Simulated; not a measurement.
**Sr2V: from a guess to a relaxed structure**

Aim: relax a trial structure of Sr2V and see where it ends.

Method: DFT PBE, scalar-relativistic, plane waves, PAW.

1 further run of the same task is left out (set aside as unsound or not needed).

## Step 1: The system as given

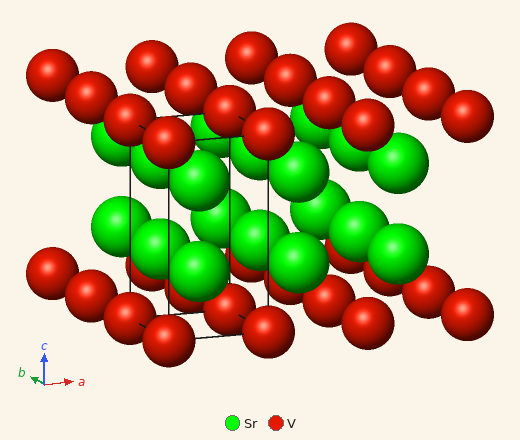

The starting structure, seen slightly off an axis (strontium green, vanadium red). 3×3×1 cells are drawn. Atoms on the faces are drawn again on the opposite ones.

Coordinates:

```cif
data_structure
_symmetry_space_group_name_H-M 'P4/mmm'
_symmetry_Int_Tables_number 123
_cell_length_a 3.2522
_cell_length_b 3.2522
_cell_length_c 6.1962
_cell_angle_alpha 90.000
_cell_angle_beta 90.000
_cell_angle_gamma 90.000
_cell_volume 65.54
loop_
_atom_site_label
_atom_site_type_symbol
_atom_site_symmetry_multiplicity
_atom_site_Wyckoff_symbol
_atom_site_fract_x
_atom_site_fract_y
_atom_site_fract_z
_atom_site_occupancy
Sr1 Sr 2 h 0.50000 0.50000 0.72860 1
V1 V 1 a 0.00000 0.00000 0.00000 1
```

Recipe of the guess: species swapped into a database cell of FeSi2 (P4/mmm, No. 123), with V on the Fe sites and Sr on the Si sites. Its size is a rough estimate.

## Step 2: The guess as it stands, on a coarse mesh

The input, input.yaml:

```yaml
crystal:
  lattice:
    - [3.25224703, 0.0, 0.0]
    - [0.0, 3.25224703, 0.0]
    - [0.0, 0.0, 6.19624823]
  atoms:
    - { symbol: Sr, position: [0.5, 0.5, 0.72860175] }
    - { symbol: Sr, position: [0.5, 0.5, 0.27139825] }
    - { symbol: V, position: [0.0, 0.0, 0.0], spin: 2.0 }
basis:
  ecutwfc: 420
kpoints:
  mp_grid: { grid: [6, 6, 4] }
hamiltonian:
  xc: pbe
scf:
  occupations: { method: gaussian, width: 0.1 }
  lower_state_search: "off"
output:
  forces: true
  stress: true
  eigenvalues: true
  populations: true
magnetization:
  spin_polarized: true
```

The run is started by

```
> dft run input.yaml --threads 1 --pin off --max-ram 2560MiB --backend cpu --events-out ev --progress --plain --runs-dir out
```

Log:

```text
Warning: RAYON_NUM_THREADS=1 ignored (pool sized by the plan → 1); use --threads N
Engine: dft, aarch64-unknown-linux-gnu
Pseudopotentials: kind: paw
Pseudopotential: Sr, paw, valence charge 10, recommended cutoff 420 eV (normal), Sr.paw
Pseudopotential: V, paw, valence charge 13, recommended cutoff 420 eV (normal), V.paw
Functional definition: PBE
  parameter kappa = 0.804
  parameter beta = 0.06672455060314922
  exchange = pbe_x(kappa = kappa, mu = beta*pi^2/3)
  correlation = pbe_c(beta = beta)
Crystal: 3 atoms, lattice volume = 65.538 Å³
Basis set: ecut = 420 eV, 1293 PW (Γ), exchange–correlation on 48×48×90 points (8 copies of the dense FFT grid, shifted against one another)
Bands: 22, of which v1, the nominal top of the filled ones, is band 17 counted from 1 (16 counted from 0)
Symmetry: 16 space group operations
Space group: P4/mmm (ITA 123), of the structure as read, at distance tolerance 4.0e-5 Å
Magnetic group: BNS 123.339 (UNI 999), of the structure as read, at distance tolerance 4.0e-5 Å
k-points: 30 of 144
Non-local potential: Sr, projectors of the file, l = 0: 3, l = 1: 2, l = 2: 2
Non-local potential: V, projectors of the file, l = 0: 3, l = 1: 2, l = 2: 3, l = 3: 1
PAW form: soft (Blöchl's): semilocal exchange-correlation on the pseudo side does not see the compensation charge
PAW one-centre angular grid: Sr, 110 points (default); XC on 64 Gauss nodes
PAW one-centre angular grid: V, 590 points (default); XC on 64 Gauss nodes
Initial density: superposition of atomic densities (chi_scale 0.1, normalization cell, long waves kept (reshape's long-wave potential 0.01 eV rms))
Starting moments: Σ|m| = 2 μB on 1 of 3 sites
Initial wavefunctions: pseudopotential atomic-orbital guess
Functional: x = pbe(κ = 0.804, μ = 0.2195149727645171), c = pbe(β = 0.06672455060314922)
SCF iter   1: F=—  HF=-9995.583862 eV  |F-HF|=—  |Δ(HF+E_count)|=         —  Δρ=2.13e-2 (↑2.13e-2 ↓1.90e-2)  dr2=2.23e0  dr2_m=1.39e-1  M=2.221 μB ∫|m|=2.398 μB  β_m=1.00  ethr=3.10e-3  ⟨swp⟩=6.9  Hψ=7145  notcnv=0
preconditioner: auto → Kerker (q_TF=auto, 2.433 Å⁻¹)  [metal: Δε(μ)=0.024 eV  Ē_g=11.955 eV  σ=0.100 eV  W_gap=0.14  n_scr=16 (ndim 8)  ℏωp=21.0 eV  f_vac=0.000  D(μ)=3.63/eV (n_scr^D=38)]
spin=Collinear: Kerker preconditioning applied to the charge; magnetization (m = ρ↑ − ρ↓) channel mixes plain (no charge-response kernel on spin).
SCF iter   2: F=—  HF=-9995.697136 eV  |F-HF|=—  |Δ(HF+E_count)|=   1.13e-1  Δρ=1.29e-2 (↑1.29e-2 ↓9.60e-3)  dr2=1.15e0  dr2_m=1.74e-2  M=2.430 μB ∫|m|=2.710 μB  β_m=1.00  ethr=3.10e-3  ⟨swp⟩=2.0  Hψ=2057  notcnv=0  defer=32
SCF iter   3: F=—  HF=-9995.535716 eV  |F-HF|=—  |Δ(HF+E_count)|=   1.61e-1  Δρ=8.81e-3 (↑8.81e-3 ↓3.40e-3)  dr2=2.35e-1  dr2_m=1.60e-2  M=2.617 μB ∫|m|=2.936 μB  β_m=1.00  ethr=3.10e-3  ⟨swp⟩=2.1  Hψ=1651  notcnv=0  defer=32
SCF iter   4: F=—  HF=-9995.510029 eV  |F-HF|=—  |Δ(HF+E_count)|=   2.57e-2  Δρ=2.31e-3 (↑2.31e-3 ↓2.14e-3)  dr2=7.90e-3  dr2_m=1.03e-3  M=2.695 μB ∫|m|=3.029 μB  β_m=1.00  ethr=7.13e-4  ⟨swp⟩=2.2  Hψ=1970  notcnv=0  defer=36
SCF iter   5: F=—  HF=-9995.521898 eV  |F-HF|=—  |Δ(HF+E_count)|=   1.19e-2  Δρ=1.84e-3 (↑1.84e-3 ↓1.53e-3)  dr2=3.20e-3  dr2_m=9.05e-4  M=2.762 μB ∫|m|=3.105 μB  β_m=1.00  ethr=2.39e-5  ⟨swp⟩=2.0  Hψ=1897  notcnv=0  defer=38
SCF iter   6: F=—  HF=-9995.526203 eV  |F-HF|=—  |Δ(HF+E_count)|=   4.31e-3  Δρ=8.07e-4 (↑7.51e-4 ↓8.07e-4)  dr2=5.94e-4  dr2_m=1.45e-4  M=2.795 μB ∫|m|=3.145 μB  β_m=1.00  ethr=9.68e-6  ⟨swp⟩=2.0  Hψ=2488  notcnv=0  defer=38
SCF iter   7: F=—  HF=-9995.529435 eV  |F-HF|=—  |Δ(HF+E_count)|=   3.23e-3  Δρ=1.12e-3 (↑1.12e-3 ↓5.90e-4)  dr2=3.75e-4  dr2_m=3.89e-4  M=2.829 μB ∫|m|=3.181 μB  β_m=1.00  ethr=1.80e-6  ⟨swp⟩=2.0  Hψ=2300  notcnv=0  defer=38
SCF iter   8: F=—  HF=-9995.530852 eV  |F-HF|=—  |Δ(HF+E_count)|=   1.42e-3  Δρ=7.00e-4 (↑7.00e-4 ↓2.75e-4)  dr2=2.86e-4  dr2_m=1.11e-4  M=2.851 μB ∫|m|=3.203 μB  β_m=1.00  ethr=1.14e-6  ⟨swp⟩=2.5  Hψ=2223  notcnv=0  defer=38
SCF iter   9: F=—  HF=-9995.531962 eV  |F-HF|=—  |Δ(HF+E_count)|=   1.11e-3  Δρ=5.41e-4 (↑5.41e-4 ↓1.94e-4)  dr2=2.19e-4  dr2_m=5.69e-5  M=2.866 μB ∫|m|=3.219 μB  β_m=0.30  ethr=8.68e-7  ⟨swp⟩=1.9  Hψ=1411  notcnv=0  defer=38
Mixer restart at iter 9: flushing history
spin-set hold released at iteration 9 (site moments contracting): the magnetisation degrees of freedom join the quasi-Newton model from the next iteration; the mixer history was flushed
SCF iter  10: F=—  HF=-9995.532722 eV  |F-HF|=—  |Δ(HF+E_count)|=   7.60e-4  Δρ=3.19e-4 (↑3.19e-4 ↓2.32e-4)  dr2=3.46e-5  dr2_m=3.64e-5  M=2.870 μB ∫|m|=3.222 μB  β_m=0.62  ethr=6.63e-7  ⟨swp⟩=1.9  Hψ=1398  notcnv=0  defer=38
SCF iter  11: F=—  HF=-9995.533655 eV  |F-HF|=—  |Δ(HF+E_count)|=   9.34e-4  Δρ=1.19e-3 (↑1.19e-3 ↓2.05e-4)  dr2=1.16e-3  dr2_m=2.54e-4  M=2.894 μB ∫|m|=3.245 μB  β_m=0.51  ethr=1.05e-7  ⟨swp⟩=2.1  Hψ=2347  notcnv=0  defer=38
SCF iter  12: F=—  HF=-9995.533603 eV  |F-HF|=—  |Δ(HF+E_count)|=   5.19e-5  Δρ=3.04e-4 (↑3.04e-4 ↓2.54e-4)  dr2=9.87e-6  dr2_m=4.45e-5  M=2.897 μB ∫|m|=3.247 μB  β_m=0.75  ethr=1.05e-7  ⟨swp⟩=2.1  Hψ=2304  notcnv=0  defer=38
SCF iter  13: F=—  HF=-9995.533672 eV  |F-HF|=—  |Δ(HF+E_count)|=   6.89e-5  Δρ=8.63e-5 (↑8.63e-5 ↓5.35e-5)  dr2=1.80e-6  dr2_m=2.63e-6  M=2.916 μB ∫|m|=3.264 μB  β_m=0.88  ethr=2.99e-8  ⟨swp⟩=2.1  Hψ=2308  notcnv=0  defer=38
SCF iter  14: F=—  HF=-9995.533678 eV  |F-HF|=—  |Δ(HF+E_count)|=   5.34e-6  Δρ=3.48e-5 (↑3.48e-5 ↓1.96e-5)  dr2=6.50e-7  dr2_m=3.43e-7  M=2.922 μB ∫|m|=3.269 μB  β_m=0.94  ethr=5.44e-9  ⟨swp⟩=2.0  Hψ=2238  notcnv=0  defer=38
iter 15 did not close the SCF: its close was put off for a magnetic moment that had not settled (scf_convergence_deferred on its scf_iter line)
SCF iter  15: F=-9995.533678 eV  HF=-9995.533678 eV  |F-HF|=1.69e-8  |Δ(HF+E_count)|=   8.23e-7  Δρ=5.90e-6 (↑5.90e-6 ↓5.08e-6)  dr2=2.88e-8  dr2_m=1.10e-8  M=2.924 μB ∫|m|=3.271 μB  β_m=0.97  ethr=3.03e-10  ⟨swp⟩=7.4  Hψ=7124  notcnv=0
SCF iter  16: F=-9995.533678 eV  HF=-9995.533678 eV  |F-HF|=1.46e-8  |Δ(HF+E_count)|=   3.99e-8  Δρ=4.45e-6 (↑4.45e-6 ↓2.14e-6)  dr2=2.24e-8  dr2_m=3.38e-9  M=2.925 μB ∫|m|=3.271 μB  ethr=8.72e-11  ⟨swp⟩=2.1  Hψ=4443  notcnv=0
SCF 1 converged in 16 iterations: F = -9995.533678 eV  dr2 = 2.24e-8
SCF converged after 16 iterations
Magnetization: 2.9246 μB (17.9623 up, 15.0377 down)
Absolute magnetization: 3.2704 μB (∫|ρ↑−ρ↓|, with the PAW one-centre terms)
Spin contamination: 0.1506 ħ² per cell (⟨S²⟩ above its minimum at these occupations)
Per-site moments (μB) at R_I (Å): [(0.09202558627785949, 1.1685903807702323), (0.09202558627785921, 1.1685903807702323), (2.2959809134893363, 1.1751910864086403)]
Free energy (F): -9995.533678 eV
Harris-Foulkes:  -9995.533678 eV  (|F-HF|=1.46e-8)
Internal energy: -9995.512712 eV  (E = F + TS)
E sigma→0 (E₀):  -9995.523195 eV
Entropy (-TS):   -0.020966 eV (-6.989 meV/atom)
Fermi energy:    12.965168 eV
--- Per-component energies (eV) ---
  E_band       = -280.168661
  E_kinetic    = 844.542628
  E_local      = -2623.354811  (includes V_loc(G=0)·N_el)
  E_nonlocal   = 366.312665
  E_hartree    = 956.724470
  E_xc         = -481.695110
  E_vxc        = -496.038030  (∫ρ·V_xc dr)
  E_paw        = -6506.573659  (= ΣΔE_a)
  E_vpaw       = -285.086528  (= ΣTr[D̂ρ^β])
  E_aug_tail   = 0.000270  (compensation charges beyond the density's cutoff)
  E_ewald      = -2551.469164
  E_smearing   = -0.020966  (= −TS)
  E_closure    = 0.000000  (closes the sum)
  Σ components = -9995.533678   (vs F -9995.533678, Δ=0.00e0)
--- Forces (eV/Å), atoms counted from 1 ---
  atom   1  Sr     0.00000000     0.00000000    -0.79464989
  atom   2  Sr     0.00000000     0.00000000     0.79464989
  atom   3  V     -0.00000000    -0.00000000     0.00000000
  max |Σ_I F_I| component: 1.11e-16 eV/Å
--- Stress (GPa, compression-positive) ---
       24.208414       0.000000       0.000000
        0.000000      24.208414       0.000000
        0.000000       0.000000      33.305159
  P = ⅓ Tr σ = 27.2407 GPa (272.407 kbar)
--- Band table (eV; the first three rows and the last of 60) ---
  k-point 0 ↑: bands = ["-51.2561", "-25.3030", "-25.1199", "-25.1199", "-22.3932", "-22.0484", "-5.6674", "-3.8956", "-3.8956", "-3.6695", "-3.6695", "-3.5014", "8.3774", "10.6447", "10.6672", "11.8874", "12.9209", "12.9209", "13.2942", "14.6042", "14.7438", "15.1599"]
  k-point 1 ↑: bands = ["-51.2561", "-25.3037", "-25.1199", "-25.1199", "-22.3589", "-22.0846", "-5.4586", "-3.8850", "-3.8850", "-3.7916", "-3.6809", "-3.6809", "8.7558", "10.7108", "10.7524", "11.2512", "12.8834", "12.8834", "13.2957", "14.0510", "15.3069", "15.7688"]
  k-point 2 ↑: bands = ["-51.2561", "-25.3044", "-25.1199", "-25.1199", "-22.3117", "-22.1336", "-5.1438", "-4.1851", "-3.8731", "-3.8731", "-3.6936", "-3.6936", "9.3922", "10.1890", "10.7577", "11.1773", "12.8483", "12.8483", "13.2972", "13.7408", "15.5708", "16.1359"]
  k-point 29 ↓: bands = ["-49.1573", "-23.1895", "-23.1895", "-23.0392", "-22.0092", "-21.8050", "-4.8993", "-4.8993", "-4.7436", "-4.6459", "-4.6459", "-3.7441", "11.6835", "11.7067", "12.9637", "12.9637", "13.3570", "14.2869", "14.2869", "15.7763", "15.7763", "16.0193"]
--- Löwdin populations: 3 sites ---
  site symbol       q [e]    m [muB]
     0     Sr      8.7732    -0.0148
     1     Sr      8.7732    -0.0148
     2      V     13.6568     2.7781
  spilling = 0.054448 (of n_electrons = 33.000000)
```

It took 7.1 s on 1 thread of Arm Neoverse V2, shared host; peak memory 0.36 GiB.

By site:

```csv
atom,moment in the atom's sphere (μB),Löwdin electrons
Sr1,0.09,8.77
Sr2,0.09,8.77
V3,2.30,13.66
```

The Löwdin counts miss 1.80 of the 33 electrons, which the atomic orbitals do not span, so they are no charges.

From the probe: pressure 27.2 GPa, largest force 0.79 eV/Å, gap on this mesh none (metal). A guess like this is first relaxed loosely on the coarse mesh.

(Part 1 of 3 ends here.)
